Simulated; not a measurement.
**Run report: InP, single-point calculation**

The run: single-point calculation of InP (4 atoms in the cell). Method and program: DFT, PBE, plane waves, PAW, PAW set soft_1, no spin polarisation.

The structure derives from a Materials Project entry. Some settings of this run were made unusual or wrong on purpose. Figures and captions count atoms from 1; the log counts them from 0 in places.

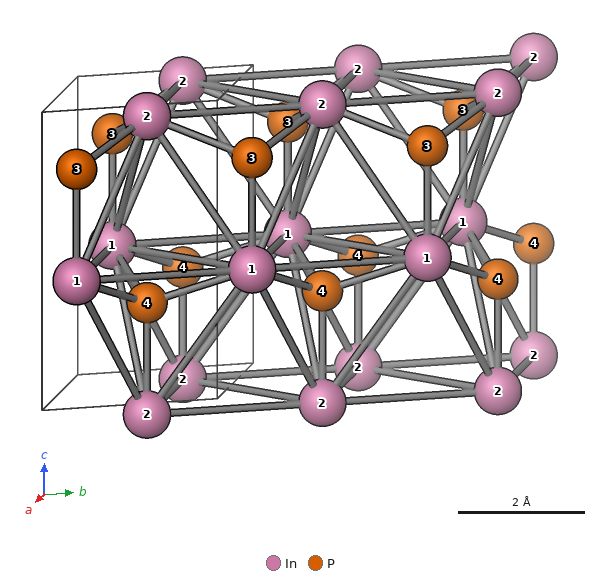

Figure 1. The structure as given in the input (ball-and-stick view of the cell of the calculation, repeated 2 × 3 × 1, seen slightly off an axis; atoms are numbered from 1 in the order of the input).

## Input
```yaml
crystal:
  lattice:
    - [2.94537071, 0.0, 0.0]
    - [-1.47268536, 2.55076586, 0.0]
    - [0.0, 0.0, 4.83169485]
  atoms:
    - { symbol: In, position: [0.6666666667, 0.3333333333, 0.5000998317] }
    - { symbol: In, position: [0.3333333333, 0.6666666667, 9.98317e-05] }
    - { symbol: P, position: [0.6666666667, 0.3333333333, 0.8749011683] }
    - { symbol: P, position: [0.3333333333, 0.6666666667, 0.3749011683] }
basis:
  ecutwfc: 420
kpoints:
  mp_grid: { grid: [9, 9, 4] }
hamiltonian:
  xc: pbe
  pseudopotentials: { kind: paw, paw: { folder: soft_1 } }
scf:
  occupations: { method: gaussian, width: 0.02 }
  max_iter: 80
output:
  forces: true
  eigenvalues: true
  stress: true
```

Hardware: 4 threads of Arm Neoverse V1, 24 GiB of memory available, shared host.

Launch command:
```bash
dft run input.yaml --threads 4 --pin off --max-ram 8192MiB --backend cpu --events-out ev --progress --plain --runs-dir out
```

## The program's output
```
Engine: dft, aarch64-unknown-linux-gnu
Pseudopotentials: kind: paw
Pseudopotential: In, paw, valence charge 13, recommended cutoff 420 eV (normal), [file]
Pseudopotential: P, paw, valence charge 5, recommended cutoff 420 eV (normal), [file]
Functional definition: PBE
  parameter kappa = 0.804
  parameter beta = 0.06672455060314922
  exchange = pbe_x(kappa = kappa, mu = beta*pi^2/3)
  correlation = pbe_c(beta = beta)
Crystal: 4 atoms, lattice volume = 36.300 Å³
Basis set: ecut = 420 eV, 701 PW (Γ), exchange–correlation on 40×40×72 points (8 copies of the dense FFT grid, shifted against one another)
Bands: 22, of which v1, the nominal top of the filled ones, is band 18 counted from 1 (17 counted from 0)
Symmetry: 12 space group operations
Space group: P63mc (ITA 186), of the structure as read, at distance tolerance 3.3e-5 Å
k-points: 36 of 324 (time reversal used)
Non-local potential: In, projectors of the file, l = 0: 2, l = 1: 2, l = 2: 2, l = 3: 1
Non-local potential: P, projectors of the file, l = 0: 2, l = 1: 2, l = 2: 1
PAW form: soft (Blöchl's): semilocal exchange-correlation on the pseudo side does not see the compensation charge
PAW one-centre angular grid: In, 590 points (default); XC on 64 Gauss nodes
PAW one-centre angular grid: P, 110 points (default); XC on 64 Gauss nodes
Initial density: superposition of atomic densities (chi_scale 0.1, normalization cell, long waves kept (reshape's long-wave potential 0.00 eV rms))
Initial wavefunctions: pseudopotential atomic-orbital guess
Functional: x = pbe(κ = 0.804, μ = 0.2195149727645171), c = pbe(β = 0.06672455060314922)
SCF iter   1: F=—  HF=-12656.511215 eV  |F-HF|=—  |Δ(HF+E_count)|=         —  Δρ=1.36e-1  dr2=6.34e0  ethr=3.10e-3  ⟨swp⟩=12.1  Hψ=6699  notcnv=0
preconditioner: auto → none  [insulator: Δε(μ)=0.138 eV  Ē_g=18.219 eV  σ=0.020 eV  W_gap=1.00  n_scr=10 (ndim 8)  ℏωp=37.0 eV  f_vac=0.000  D(μ)=0.00/eV (n_scr^D=0)  ε∞_Penn≈5.1]
SCF iter   2: F=—  HF=-12653.984899 eV  |F-HF|=—  |Δ(HF+E_count)|=    2.53e0  Δρ=3.88e-2  dr2=2.25e-1  ethr=3.10e-3  ⟨swp⟩=5.9  Hψ=2371  notcnv=0  defer=6
SCF iter   3: F=—  HF=-12654.018360 eV  |F-HF|=—  |Δ(HF+E_count)|=   3.35e-2  Δρ=1.37e-2  dr2=2.17e-2  ethr=6.24e-4  ⟨swp⟩=3.1  Hψ=1697  notcnv=0  defer=5
SCF iter   4: F=—  HF=-12654.044698 eV  |F-HF|=—  |Δ(HF+E_count)|=   2.63e-2  Δρ=3.71e-3  dr2=1.81e-3  ethr=6.03e-5  ⟨swp⟩=4.1  Hψ=1749  notcnv=0  defer=7
SCF iter   5: F=—  HF=-12654.047272 eV  |F-HF|=—  |Δ(HF+E_count)|=   2.57e-3  Δρ=2.89e-4  dr2=1.48e-5  ethr=5.04e-6  ⟨swp⟩=2.6  Hψ=1577  notcnv=0  defer=5
SCF iter   6: F=—  HF=-12654.047299 eV  |F-HF|=—  |Δ(HF+E_count)|=   2.69e-5  Δρ=9.13e-5  dr2=2.98e-6  ethr=4.12e-8  ⟨swp⟩=3.0  Hψ=1561  notcnv=0  defer=5
SCF iter   7: F=-12654.047297 eV  HF=-12654.047297 eV  |F-HF|=3.35e-9  |Δ(HF+E_count)|=   1.22e-6  Δρ=1.09e-5  dr2=2.26e-8  ethr=2.78e-10  ⟨swp⟩=14.8  Hψ=6791  notcnv=0
SCF 1 converged in 7 iterations: F = -12654.047297 eV  dr2 = 2.26e-8
  greatest PAW one-centre occupation: 0.987 electrons in one spin orbital (limit 2), on the In atom at site 0 (counted from 0), in its partial waves of l = 2
SCF converged after 7 iterations
Free energy (F): -12654.047297 eV
Harris-Foulkes:  -12654.047297 eV  (|F-HF|=3.35e-9)
Internal energy: -12654.046673 eV  (E = F + TS)
E sigma→0 (E₀):  -12654.046985 eV
Entropy (-TS):   -0.000625 eV (-0.156 meV/atom)
Fermi energy:    29.324919 eV
--- Per-component energies (eV) ---
  E_band       = 472.439200
  E_kinetic    = 717.202670
  E_local      = -1294.523200  (includes V_loc(G=0)·N_el)
  E_nonlocal   = 756.858778
  E_hartree    = 618.546721
  E_xc         = -482.113088
  E_vxc        = -365.215666  (∫ρ·V_xc dr)
  E_paw        = -9543.444877  (= ΣΔE_a)
  E_vpaw       = -578.972609  (= ΣTr[D̂ρ^β])
  E_aug_tail   = 0.000300  (compensation charges beyond the density's cutoff)
  E_ewald      = -3426.573977
  E_smearing   = -0.000625  (= −TS)
  E_closure    = -0.000000  (closes the sum)
  Σ components = -12654.047297   (vs F -12654.047297, Δ=0.00e0)
--- Forces (eV/Å), atoms counted from 1 ---
  atom   1  In    -0.00000000    -0.00000000     1.37931260
  atom   2  In     0.00000000     0.00000000     1.37931260
  atom   3  P      0.00000000     0.00000000    -1.37937351
  atom   4  P     -0.00000000    -0.00000000    -1.37937351
  max |Σ_I F_I| component: 1.22e-4 eV/Å
--- Stress (GPa, compression-positive) ---
      620.067191       0.000000      -0.000000
       -0.000000     620.067191      -0.000000
       -0.000000      -0.000000     639.086969
  P = ⅓ Tr σ = 626.4071 GPa (6264.071 kbar)
--- Band table (eV; the first three rows and the last of 36) ---
  k-point 0: bands = ["5.8716", "5.9351", "7.0188", "7.1396", "7.1396", "7.3649", "7.3649", "8.2872", "8.2872", "8.9509", "8.9509", "13.4061", "14.6896", "26.8939", "26.8939", "29.4396", "30.4954", "30.4954", "32.3535", "32.5396", "33.0984", "33.0984"]
  k-point 1: bands = ["6.0192", "6.1192", "7.1453", "7.1453", "7.1783", "7.3080", "7.3080", "8.4129", "8.4129", "8.8795", "8.8795", "10.7213", "18.0978", "27.0357", "27.2672", "27.2672", "29.7551", "29.7551", "31.8764", "32.0818", "32.9417", "32.9417"]
  k-point 2: bands = ["6.1898", "6.1898", "7.2024", "7.2024", "7.2024", "7.2024", "8.3684", "8.3684", "8.6720", "8.6720", "8.6720", "8.6720", "22.5698", "22.5698", "28.3337", "28.3337", "28.3337", "28.3337", "31.7121", "31.7121", "33.1705", "33.1705"]
  k-point 35: bands = ["6.2973", "6.2973", "7.6057", "7.6057", "7.6472", "7.6472", "8.3194", "8.3194", "8.5594", "8.5594", "16.0133", "16.0133", "16.7588", "16.7588", "18.6398", "18.6398", "25.3395", "25.3395", "31.5702", "31.5702", "32.1413", "32.1413"]
```

## What the run reported

| quantity | value |
| --- | --- |
| outcome | converged |
| space group (tolerance 0.01 Å) | P6₃mc (186) |
| electrons treated | 36 |
| free energy | −12654.0473 eV |
| Fermi energy | 29.325 eV |
| gap on the k-point mesh | none (metallic) |
| pressure | 626.41 GPa |
| largest force (length of the vector) | 1.379 eV/Å |
| wall time | 1.4 s (CPU time 4.9 s) |
| peak memory | 0.32 GiB |

## What went wrong

A setting was made wrong on purpose: a lattice far too small (`crystal.lattice`). The atoms are squeezed together and the pressure is enormous. The run converged all the same; its numbers are those of the faulty input and shouldn't be used.
